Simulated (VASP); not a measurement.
# SiSnGe with optB86b-vdW: from relaxation to properties, part 5 of 6

Wanted: the relaxed cell of SiSnGe and its properties. The cell is invented: it takes the structure of a Materials Project entry for SrSiGe (space group 187 there), with some of its atoms replaced by other elements, volume scaled by an estimate. It may not be a known or stable phase.

VASP 6.6.1, plane waves and PAW; the level of theory is named at each step.

So far. Step 6 (Bands along the symmetry lines (optB86b-vdW)): There is no gap at this level. Step 7 (Density of states (optB86b-vdW)): The finer mesh and the other smearing move the Fermi level by +0.08 eV from the 6×6×7 run, one measure of the sampling error in the zero of the bands above. Of the states within 0.3 eV of the Fermi level, the largest shares in the PAW spheres are Sn p 13 %, Ge p 13 % and Si p 10 %. The relaxed cell has a = 4.595, c = 3.414 Å (conventional setting).

### Step 8. Zone-centre phonons (optB86b-vdW)

Level of this step: optB86b-vdW; plane waves and PAW (Sn_d, Ge_d, Si); invented cell (VASP).

Zone-centre modes test whether the atoms sit at a minimum within this cell. IBRION = 6 takes the force constants from differences of forces between displaced cells, so the forces must be tight.

File INCAR:

```
SYSTEM = SiSnGe
PREC = Accurate
ENCUT = 410
EDIFF = 1E-08
NELM = 100
ISMEAR = 1
SIGMA = 0.2
LREAL = .FALSE.
ALGO = Normal
GGA = MK
AGGAC = 0
LUSE_VDW = .TRUE.
PARAM1 = 0.1234
PARAM2 = 1
LASPH = .TRUE.
NBANDS = 22
LORBIT = 11
LWAVE = .FALSE.
LCHARG = .FALSE.
IBRION = 6
NFREE = 2
POTIM = 0.015
ISIF = 2
NSW = 1
```

File POSCAR:

```
SiSnGe
1.0
    4.5946423539      0.0000000000      0.0000000000
   -2.2973211770      3.9790770359      0.0000000000
    0.0000000000      0.0000000000      3.4139887757
Sn Ge Si
1 1 1
Direct
    0.6666666700      0.3333333300      0.0000000000
    0.0000000000      0.0000000000      0.5000000000
    0.3333333300      0.6666666700      0.5000000000
```

File KPOINTS:

```
Automatic mesh
0
Gamma
10 10 11
0 0 0
```

The projector-augmented-wave data sets are Sn_d, Ge_d and Si (PBE family, release 64).

Command:

```
mpirun -np 1 vasp_std
```

Output:

```text
[... set-up lines as in an earlier step ...]
 entering main loop
       N       E                     dE             d eps       ncg     rms          rms(c)
DAV:   1     0.227601865487E+03    0.22760E+03   -0.14189E+04  4012   0.261E+03
DAV:   2     0.260174845061E+02   -0.20158E+03   -0.19468E+03  3762   0.545E+02
DAV:   3    -0.405801966848E+01   -0.30076E+02   -0.29662E+02  4446   0.149E+02
DAV:   4    -0.515074860558E+01   -0.10927E+01   -0.10909E+01  4248   0.322E+01
DAV:   5    -0.517792843266E+01   -0.27180E-01   -0.27179E-01  4730   0.534E+00    0.266E+00
DAV:   6    -0.509673516630E+01    0.81193E-01   -0.99248E-02  4662   0.327E+00    0.151E+00
DAV:   7    -0.508065495892E+01    0.16080E-01   -0.49394E-02  4362   0.179E+00    0.361E-01
DAV:   8    -0.507940134963E+01    0.12536E-02   -0.62780E-03  4260   0.758E-01    0.965E-02
DAV:   9    -0.507939104761E+01    0.10302E-04   -0.57919E-04  4502   0.209E-01    0.562E-02
DAV:  10    -0.507938708352E+01    0.39641E-05   -0.81762E-05  4834   0.858E-02    0.247E-02
DAV:  11    -0.507938905835E+01   -0.19748E-05   -0.17071E-05  4784   0.462E-02    0.492E-03
DAV:  12    -0.507938841239E+01    0.64596E-06   -0.23471E-06  4432   0.182E-02    0.284E-03
DAV:  13    -0.507938842120E+01   -0.88130E-08   -0.28430E-07  4394   0.341E-03    0.610E-04
DAV:  14    -0.507938844586E+01   -0.24658E-07   -0.25409E-08  3448   0.171E-03    0.343E-04
DAV:  15    -0.507938844175E+01    0.41055E-08   -0.35409E-09  2256   0.819E-04
   1 F= -.50793884E+01 E0= -.50806472E+01  d E =0.377637E-02
 Found     6 degrees of freedom:
 Finite differences POTIM= 0.01500 DOF=   6
 bond charge predicted
       N       E                     dE             d eps       ncg     rms          rms(c)
DAV:   1    -0.507676915886E+01    0.26193E-02   -0.10940E+00 15684   0.462E+00    0.153E-01
DAV:   2    -0.507919768580E+01   -0.24285E-02   -0.24510E-02 19934   0.102E+00    0.462E-02
DAV:   3    -0.507921123794E+01   -0.13552E-04   -0.18518E-04 16746   0.964E-02    0.401E-02
DAV:   4    -0.507921232076E+01   -0.10828E-05   -0.14268E-05 20716   0.309E-02    0.215E-02
DAV:   5    -0.507921297414E+01   -0.65339E-06   -0.96643E-07 17024   0.830E-03    0.283E-03
DAV:   6    -0.507921306130E+01   -0.87160E-07   -0.10856E-07 17298   0.336E-03    0.102E-03
DAV:   7    -0.507921306906E+01   -0.77525E-08   -0.10418E-08  9148   0.874E-04
   2 F= -.50792131E+01 E0= -.50804691E+01  d E =0.376813E-02
[... from here on, the cycles between the ionic steps are left out ...]
   3 F= -.50792131E+01 E0= -.50804692E+01  d E =0.376813E-02
   4 F= -.50791820E+01 E0= -.50804391E+01  d E =0.377135E-02
   5 F= -.50791820E+01 E0= -.50804391E+01  d E =0.377135E-02
   6 F= -.50789382E+01 E0= -.50801703E+01  d E =0.369646E-02
   7 F= -.50789386E+01 E0= -.50801707E+01  d E =0.369646E-02
   8 F= -.50793066E+01 E0= -.50805657E+01  d E =0.377707E-02
   9 F= -.50793066E+01 E0= -.50805657E+01  d E =0.377707E-02
  10 F= -.50789903E+01 E0= -.50802221E+01  d E =0.369539E-02
  11 F= -.50789902E+01 E0= -.50802220E+01  d E =0.369543E-02
  12 F= -.50793484E+01 E0= -.50806086E+01  d E =0.378044E-02
 Finite differences progress:
  Degree of freedom:   6/  6
  Displacement:        1/  2
  Total:              11/ 12
 bond charge predicted
       N       E                     dE             d eps       ncg     rms          rms(c)
DAV:   1    -0.507901459075E+01    0.33382E-03   -0.10195E-01  5618   0.873E-01    0.428E-02
DAV:   2    -0.507934019222E+01   -0.32560E-03   -0.32041E-03  6396   0.233E-01    0.199E-02
DAV:   3    -0.507934575143E+01   -0.55592E-05   -0.69478E-05  6272   0.419E-02    0.105E-02
DAV:   4    -0.507934831240E+01   -0.25610E-05   -0.63059E-06  7426   0.133E-02    0.353E-03
DAV:   5    -0.507934839897E+01   -0.86563E-07   -0.88914E-07  5902   0.507E-03    0.877E-04
DAV:   6    -0.507934841476E+01   -0.15793E-07   -0.72810E-08  5534   0.181E-03    0.407E-04
DAV:   7    -0.507934841363E+01    0.11314E-08   -0.32496E-09  3298   0.563E-04
  13 F= -.50793484E+01 E0= -.50806086E+01  d E =0.378045E-02
 Finite differences progress:
  Degree of freedom:   6/  6
  Displacement:        2/  2
  Total:              12/ 12
```

Elapsed: 26 min, on 1 MPI rank of AMD EPYC 7R43, shared host; peak memory 0.69 GiB.

Parts of OUTCAR (step 8):

```text
   k-points           NKPTS =     84   k-points in BZ     NKDIM =     84   number of bands    NBANDS=     22

   NELECT =      32.0000    total number of electrons

 E-fermi :   7.6975

 k-point     1 :       0.0000    0.0000    0.0000
  band No.  band energies     occupation
    ...
     14       5.0423      2.00000
     15       5.0423      2.00000
     16       5.6593      2.00000
     17       5.6593      2.00000
     18       7.5885      1.78749
     19      11.6495     -0.00000
     20      13.6475      0.00000
     21      15.5391      0.00000
     22      16.7655      0.00000

Total vdW correction in eV:      5.2516610

  Total        0.2224810      0.2224810      0.0071460     -0.0000000     -0.0000000      0.0000000
  in kB        5.7109358      5.7109359      0.1834342     -0.0000000     -0.0000000      0.0000000
  external PRESSURE =       3.8684353 kB  Pullay stress =       0.0000000 kB

 POSITION                                       TOTAL-FORCE (eV/Angst)
 -----------------------------------------------------------------------------------
      2.29732      1.32636      0.00000         0.000000     -0.000000     -0.010727
      0.00000      0.00000      1.70699        -0.000000      0.000000      0.004828
     -0.00000      2.65272      1.69199        -0.000000      0.000000      0.005899
 -----------------------------------------------------------------------------------
    total drift:                               -0.000014      0.000009      0.000050

  FREE ENERGIE OF THE ION-ELECTRON SYSTEM (eV)
  ---------------------------------------------------
  free  energy   TOTEN  =        -5.0793484136 eV

  energy  without entropy=       -5.0831288644  energy(sigma->0) =       -5.08060856

Total vdW correction in eV:      5.2516611

 Eigenvectors and eigenvalues of the dynamical matrix
 ----------------------------------------------------

   1 f  =    6.390262 THz    40.151201 2PiTHz  213.156198 cm-1    26.427988 meV
             X         Y         Z           dx          dy          dz
      2.297321  1.326359  0.000000     0.000007   -0.009545   -0.000000
      0.000000  0.000000  1.706994     0.000359   -0.518831    0.000000
     -0.000000  2.652718  1.706994    -0.000592    0.854823    0.000000

   2 f  =    6.390262 THz    40.151200 2PiTHz  213.156196 cm-1    26.427988 meV
             X         Y         Z           dx          dy          dz
      2.297321  1.326359  0.000000     0.009545    0.000007   -0.000000
      0.000000  0.000000  1.706994     0.518831    0.000359   -0.000000
     -0.000000  2.652718  1.706994    -0.854823   -0.000592   -0.000000

   3 f  =    3.000983 THz    18.855734 2PiTHz  100.102026 cm-1    12.411064 meV
             X         Y         Z           dx          dy          dz
      2.297321  1.326359  0.000000     0.000000    0.000000    0.670915
      0.000000  0.000000  1.706994    -0.000000   -0.000000   -0.514342
     -0.000000  2.652718  1.706994    -0.000000   -0.000000   -0.534159

   4 f  =    2.586557 THz    16.251819 2PiTHz   86.278267 cm-1    10.697137 meV
             X         Y         Z           dx          dy          dz
      2.297321  1.326359  0.000000    -0.000474    0.684091   -0.000000
      0.000000  0.000000  1.706994     0.000434   -0.626897    0.000000
     -0.000000  2.652718  1.706994     0.000258   -0.372854    0.000000

   5 f  =    2.586557 THz    16.251819 2PiTHz   86.278266 cm-1    10.697137 meV
             X         Y         Z           dx          dy          dz
      2.297321  1.326359  0.000000     0.684091    0.000474   -0.000000
      0.000000  0.000000  1.706994    -0.626897   -0.000434   -0.000000
     -0.000000  2.652718  1.706994    -0.372854   -0.000258    0.000000

   6 f  =    1.200389 THz     7.542267 2PiTHz   40.040670 cm-1     4.964408 meV
             X         Y         Z           dx          dy          dz
      2.297321  1.326359  0.000000     0.000000    0.000000   -0.134343
      0.000000  0.000000  1.706994     0.000000    0.000000    0.624114
     -0.000000  2.652718  1.706994     0.000000    0.000000   -0.769697

   7 f/i=    0.023787 THz     0.149457 2PiTHz    0.793444 cm-1     0.098374 meV
             X         Y         Z           dx          dy          dz
      2.297321  1.326359  0.000000    -0.729334   -0.000641   -0.000000
      0.000000  0.000000  1.706994    -0.581218   -0.000510   -0.000000
     -0.000000  2.652718  1.706994    -0.360911   -0.000317   -0.000000

   8 f/i=    0.023787 THz     0.149457 2PiTHz    0.793444 cm-1     0.098374 meV
             X         Y         Z           dx          dy          dz
      2.297321  1.326359  0.000000     0.000641   -0.729334    0.000000
      0.000000  0.000000  1.706994     0.000510   -0.581218    0.000000
     -0.000000  2.652718  1.706994     0.000317   -0.360911    0.000000

   9 f/i=    0.026687 THz     0.167681 2PiTHz    0.890192 cm-1     0.110370 meV
             X         Y         Z           dx          dy          dz
      2.297321  1.326359  0.000000     0.000000   -0.000000   -0.729264
      0.000000  0.000000  1.706994     0.000000   -0.000000   -0.588162
     -0.000000  2.652718  1.706994     0.000000   -0.000000   -0.349629

 ELASTIC MODULI CONTR FROM IONIC RELAXATION (kBar)
 Direction    XX          YY          ZZ          XY          YZ          ZX
 --------------------------------------------------------------------------------
 XX        -112.0984    112.0984      0.0000      0.0000      0.0000     -0.0000
 YY         112.0984   -112.0984     -0.0000      0.0000     -0.0000      0.0000
 ZZ           0.0000     -0.0000     -0.0000      0.0000      0.0000     -0.0000
 XY           0.0000      0.0000      0.0000   -112.0984     -0.0000      0.0000
 YZ           0.0000     -0.0000      0.0000     -0.0000     -0.0000      0.0000
 ZX          -0.0000      0.0000     -0.0000      0.0000      0.0000     -0.0000
 --------------------------------------------------------------------------------

[... 6 parts as in an earlier step ...]

[... 10 further parts left out ...]
```

CONTCAR:

```
SiSnGe
   1.00000000000000
     4.5946423539000003    0.0000000000000000    0.0000000000000000
    -2.2973211770000002    3.9790770359000001    0.0000000000000000
     0.0000000000000000    0.0000000000000000    3.4139887757000000
  Sn              Ge              Si
     1     1     1
Direct
     0.6666666699999979    0.3333333300000021    0.0000000000000000
     0.0000000000000000    0.0000000000000000    0.5000000000000000
     0.3333333300000021    0.6666666699999980    0.4956063124440342
```

The last energy, forces, stress and levels in OUTCAR belong to the last displaced cell, not to the cell of POSCAR.

Numbers from this step:

```
bands                     : 22
irreducible k-points      : 84
pressure of the cell      : 0.3891 GPa
largest force of the cell : 0 eV/Å
```

Modes at Γ, with each element's share of the kinetic energy:

| mode | frequency (cm⁻¹) | symmetry | Sn % | Ge % | Si % |
| --- | --- | --- | --- | --- | --- |
| 1 | -0.9 | acoustic | 53 | 35 | 12 |
| 2 | -0.8 | acoustic | 53 | 34 | 13 |
| 3 | -0.8 | acoustic | 53 | 34 | 13 |
| 4 | 40.0 | A2'' | 2 | 39 | 59 |
| 5 | 86.3 | E' | 47 | 39 | 14 |
| 6 | 86.3 | E' | 47 | 39 | 14 |
| 7 | 100.1 | A2'' | 45 | 26 | 29 |
| 8 | 213.2 | E' | 0 | 27 | 73 |
| 9 | 213.2 | E' | 0 | 27 | 73 |

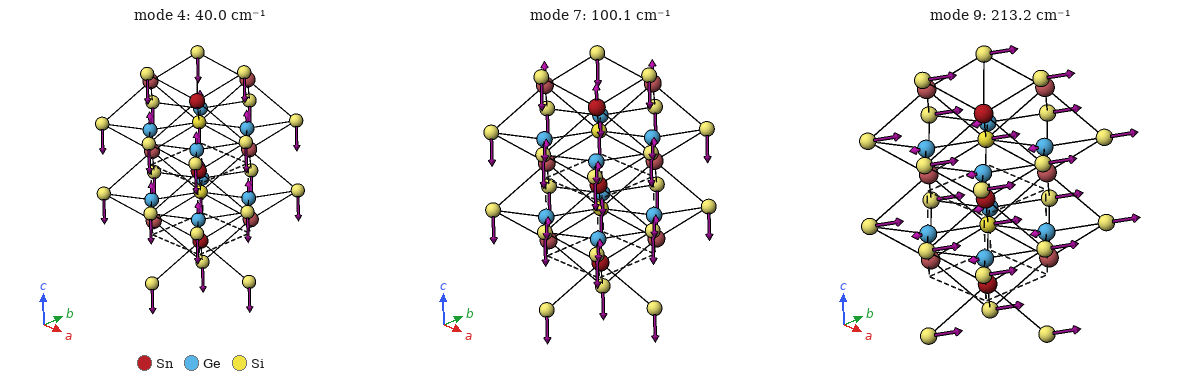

Displacement patterns of modes 4, 7 and 9 at Γ; arrows are exaggerated. 1×1×2 cells are drawn. Some periodic images of atoms are drawn too.

The three acoustic modes lie within 0.9 cm⁻¹ of zero, and all others are real. By the characters of their eigenvectors the optical modes sort into (cm⁻¹) Raman active: E' 86, E' 213; infrared active: A2'' 40, E' 86, A2'' 100, E' 213.

(Continued in part 6 of 6.)

[Lines on the potential files, build, host, timing and source positions are cut from VASP's logs without a mark.]

[Logs are printed without paths, hosts, clocks, repeated set-up lines and the standing remarks that a program may print on its own settings, such as how far it seeks lower states.]

[Hosts, paths, dates, database ids (printed as entryN), source tags and the programs' standing remarks are cut or masked in the printed files.]

[A measured line is paired with the nearest computed mode of its activity, which favours agreement.]

[In band tables of VASP the shares of atoms and orbitals are scaled to a sum of 1 inside the atoms' spheres.]
